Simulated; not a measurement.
**SiH$_{3}$Cl: geometry relaxation**

System: SiH$_{3}$Cl.
Method: RKS PBE0-D4/def2-TZVP.

Figures and captions count atoms from 1; the log counts them from 0 in places.

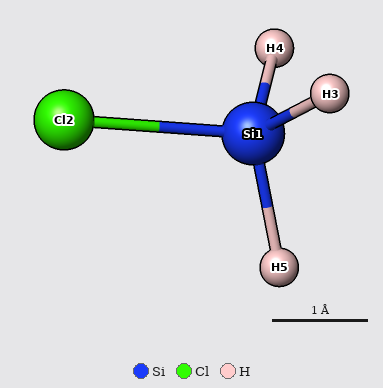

*The structure as given in the input (ball-and-stick view, seen at a tilt; atoms are numbered from 1 in the order of the input).*

## Input
```yaml
crystal:
  periodic: [false, false, false]
  atoms:
    - {symbol: Si, position_ang: [-0.039332, 0.250017, 1.033995]}
    - {symbol: Cl, position_ang: [-0.905332, -1.423645, 0.179479]}
    - {symbol: H, position_ang: [-0.357316, 0.219832, 2.478679]}
    - {symbol: H, position_ang: [-0.620630, 1.444982, 0.385784]}
    - {symbol: H, position_ang: [1.419945, 0.173067, 0.808722]}
basis:
  gaussian: {orbitals: def2-TZVP}
hamiltonian: {xc: pbe0, dispersion: d4}
relax: {f_tol: 0.005, max_steps: 200}
```

Run on 4 threads of Intel Xeon @ 2.50GHz, 31 GiB of memory available, shared host.

Launched with:
```bash
dft run in.yaml --threads 4 --pin off --events-out ev --progress --plain --max-ram 9574MiB
```

## What the program printed
```
Functional definition: PBE0
  name "PBE0"
  cite "Adamo & Barone, J. Chem. Phys. 110, 6158 (1999) doi:10.1063/1.478522"
  cite "Perdew, Burke & Ernzerhof, Phys. Rev. Lett. 77, 3865 (1996) doi:10.1103/PhysRevLett.77.3865"
  parent pbe
  parameter a = 0.25
  parameter kappa = 0.804
  parameter beta = 0.06672455060314922
  exchange = (1 - a)*pbe_x(kappa = kappa, mu = beta*pi^2/3) + a*exact_x
  correlation = pbe_c(beta = beta)
668 factors; their error is unknown
mean field evaluation 1: about -20442.9744 eV, gradient 1.0e1 eV
mean field evaluation 2: about -20443.1833 eV, gradient 6.5e0 eV
mean field evaluation 4: about -20443.2599 eV, gradient 1.5e-1 eV
mean field evaluation 8: about -20443.3306 eV, gradient 2.0e-2 eV
mean field -20443.33056305 eV, -751.2785412049 hartree, gradient 5.9e-5 eV, S^2 0.000000; 0 other end points of the search recorded, 0 dependent functions left out
the calculation of the forces begins
reference -20443.33058954 eV, -751.2785421786 hartree; 17, 17 occupied and 75, 75 virtual orbitals, 668 factors
relax step   1: F+E_penalty+E_count = -20443.39283840 eV  Δ(F+E_penalty+E_count) = +0.000e0 eV  max|allowed force component| = 3.382e-1 eV/Å  Δτ_max = 0.0000 Å  (21 SCF iters, accepted)
these checks for a lower state are left out or cut short: starts, cluster_reference, orbital_swaps, neighbouring_geometries, increment
668 factors; their error is unknown
mean field evaluation 16: about -20443.3339 eV, gradient 1.0e-1 eV
mean field -20443.33391872 eV, -751.2786645235 hartree, gradient 4.7e-5 eV, S^2 0.000000; 0 other end points of the search recorded, 0 dependent functions left out
the calculation of the forces begins
reference -20443.33394513 eV, -751.2786654939 hartree; 17, 17 occupied and 75, 75 virtual orbitals, 668 factors
relax step   2: F+E_penalty+E_count = -20443.39620470 eV  Δ(F+E_penalty+E_count) = -3.366e-3 eV  max|allowed force component| = 5.997e-2 eV/Å  Δτ_max = 0.0178 Å  (24 SCF iters, accepted)
these checks for a lower state are left out or cut short: starts, cluster_reference, orbital_swaps, neighbouring_geometries, increment
668 factors; their error is unknown
mean field -20443.33412630 eV, -751.2786721518 hartree, gradient 4.6e-5 eV, S^2 0.000000; 0 other end points of the search recorded, 0 dependent functions left out
the calculation of the forces begins
reference -20443.33415271 eV, -751.2786731223 hartree; 17, 17 occupied and 75, 75 virtual orbitals, 668 factors
relax step   3: F+E_penalty+E_count = -20443.39645830 eV  Δ(F+E_penalty+E_count) = -2.536e-4 eV  max|allowed force component| = 3.441e-2 eV/Å  Δτ_max = 0.0082 Å  (25 SCF iters, accepted)
these checks for a lower state are left out or cut short: starts, cluster_reference, orbital_swaps, neighbouring_geometries, increment
668 factors; their error is unknown
mean field -20443.33419696 eV, -751.2786747488 hartree, gradient 5.1e-5 eV, S^2 0.000000; 0 other end points of the search recorded, 0 dependent functions left out
the calculation of the forces begins
reference -20443.33422338 eV, -751.2786757195 hartree; 17, 17 occupied and 75, 75 virtual orbitals, 668 factors
relax step   4: F+E_penalty+E_count = -20443.39651437 eV  Δ(F+E_penalty+E_count) = -5.606e-5 eV  max|allowed force component| = 8.937e-4 eV/Å  Δτ_max = 0.0024 Å  (18 SCF iters, accepted)
668 factors; their error is unknown
mean field evaluation 32: about -20443.2612 eV, gradient 1.1e0 eV
```

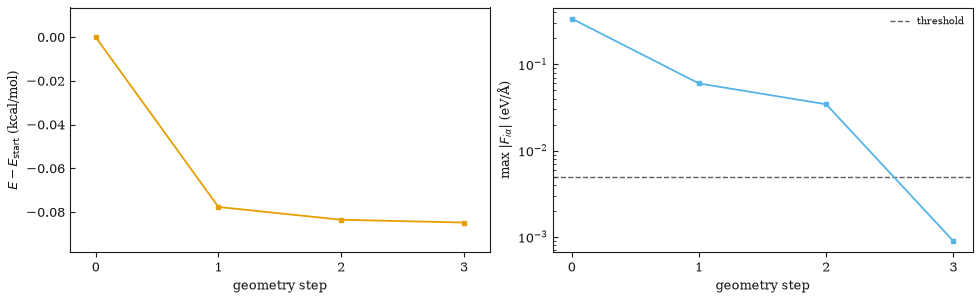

*Progress of the relaxation, step by step (the first geometry is step 0 here and step 1 in the log).*

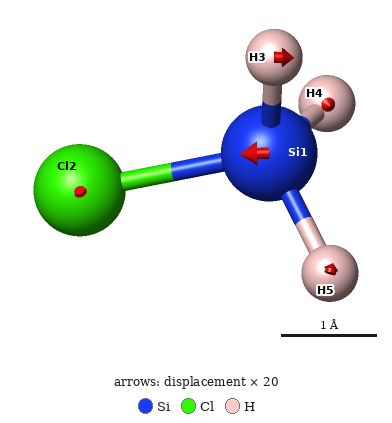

*The starting structure with the displacements as red arrows, magnified 20 times (ball-and-stick view, seen at a tilt). The two geometries are laid on each other by the best rigid fit.*

Over 3 geometry steps the energy falls by 0.08 kcal/mol. Largest force component: 0.34 eV/Å at the start, 0.00089 eV/Å at the end. The largest move after the best rigid fit is that of Si1, 0.016 Å. Largest moves by element: Si 0.016 Å, H 0.011 Å, Cl 0.005 Å. Among the contacts that change: Si1–Cl2 2.069 → 2.054 Å. (Atoms are counted from 1 in the order of the input.)

```
mean field -20443.33419696 eV, -751.2786747488 hartree, gradient 5.1e-5 eV, S^2 0.000000; 1 other end points of the search recorded, 0 dependent functions left out
the calculation of the forces begins
reference -20443.33422338 eV, -751.2786757195 hartree; 17, 17 occupied and 75, 75 virtual orbitals, 668 factors
Total energy: -20443.39654078 eV, -751.2809658418 hartree
Atom 0 at    -0.046945     0.236622     1.030860 Å, force    -0.000051    -0.000021     0.000200 eV/Å
Atom 1 at    -0.903470    -1.422049     0.175221 Å, force    -0.000004    -0.000005    -0.000006 eV/Å
Atom 2 at    -0.351947     0.229004     2.479873 Å, force     0.000328     0.000224    -0.000894 eV/Å
Atom 3 at    -0.616491     1.443807     0.389755 Å, force     0.000437    -0.000456     0.000465 eV/Å
Atom 4 at     1.416189     0.176868     0.810949 Å, force    -0.000710     0.000258     0.000234 eV/Å
Dipole moment:     0.109389     0.211833     0.109274 e Å
```

## Trajectory as extended XYZ (Å, eV, eV/Å), 4 frames, from step=1 to step=4
```
5
Properties=species:S:1:pos:R:3:forces:R:3 step=1 energy=-20443.39284
Si   -0.0393    0.2500    1.0340   -0.1860  -0.3382  -0.1114
Cl   -0.9053   -1.4236    0.1795    0.1031   0.1911   0.0761
H    -0.3573    0.2198    2.4787    0.0307   0.0572   0.0213
H    -0.6206    1.4450    0.3858    0.0195   0.0492   0.0057
H     1.4199    0.1731    0.8087    0.0327   0.0408   0.0083
5
Properties=species:S:1:pos:R:3:forces:R:3 step=2 energy=-20443.39621
Si   -0.0482    0.2348    1.0313   -0.0138  -0.0300  -0.0236
Cl   -0.9049   -1.4257    0.1708    0.0291   0.0600   0.0406
H    -0.3494    0.2334    2.4808   -0.0133  -0.0210   0.0017
H    -0.6145    1.4432    0.3917   -0.0165   0.0054  -0.0127
H     1.4143    0.1786    0.8121    0.0145  -0.0143  -0.0061
5
Properties=species:S:1:pos:R:3:forces:R:3 step=3 energy=-20443.39646
Si   -0.0468    0.2369    1.0309    0.0092   0.0190   0.0130
Cl   -0.9025   -1.4201    0.1763   -0.0177  -0.0344  -0.0183
H    -0.3524    0.2282    2.4797    0.0028   0.0050   0.0018
H    -0.6170    1.4433    0.3893    0.0021   0.0057   0.0016
H     1.4160    0.1761    0.8105    0.0036   0.0047   0.0019
5
Properties=species:S:1:pos:R:3:forces:R:3 step=4 energy=-20443.39651
Si   -0.0469    0.2366    1.0309   -0.0001   0.0000   0.0002
Cl   -0.9035   -1.4220    0.1752    0.0000   0.0000   0.0000
H    -0.3519    0.2290    2.4799    0.0003   0.0002  -0.0009
H    -0.6165    1.4438    0.3898    0.0004  -0.0005   0.0005
H     1.4162    0.1769    0.8109   -0.0007   0.0003   0.0002
```

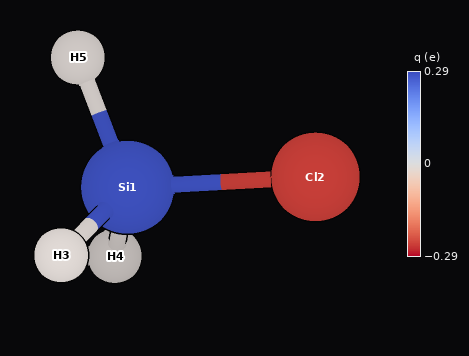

*Mulliken charges, as the colour of each atom (ball-and-stick view, seen at a tilt; atoms are numbered from 1 in the order of the input; Mulliken charges depend strongly on the basis).*

By element: Si +0.28, Cl −0.25 and H −0.01 e.

## Results in brief

| quantity | value |
| --- | --- |
| outcome | converged |
| total energy | −20443.3965 eV |
| mean-field energy | −20443.3342 eV |
| dispersion energy | −0.0623 eV |
| SCF solution under orbital rotations | stable |
| largest force (length of the vector) at the end | 0.001 eV/Å |
| dipole moment | 1.26 D |
| wall time | 4 s (CPU time 13 s) |
| peak memory | 0.46 GiB |
